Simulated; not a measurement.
# Atoms in Rb₂O₂

Rb₂O₂ (space group Immm, No. 71), with a = 4.064 Å, b = 5.809 Å and c = 6.836 Å. The picture shows the structure after relaxing cell and atoms with LDA.

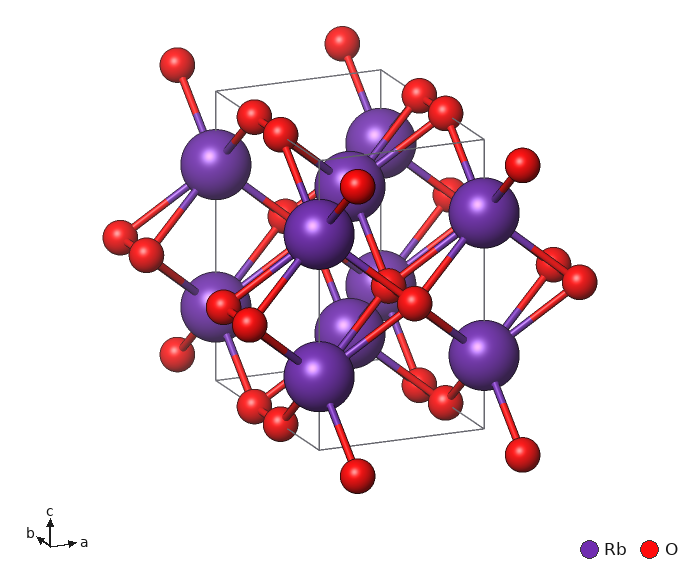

The frame is the conventional cell. Atoms beyond the cell are drawn where they complete the neighbours of those inside.

Around each Rb lie six O, 2.74–2.78 Å away. Each O is bound to one O and six Rb. The bonds link all atoms into one three-dimensional net.

With 4 formula units in a cell of 161.4 Å³ the density is 4.18 g/cm³. The run says nothing on whether this crystal structure is the stable one.

Measured cost: 16 s on 1 thread of AMD EPYC 9R45 (Zen 5), shared host (cell relaxation, LDA, RbO, 4 atoms, k-mesh 8×8×8, cutoff 420 eV).
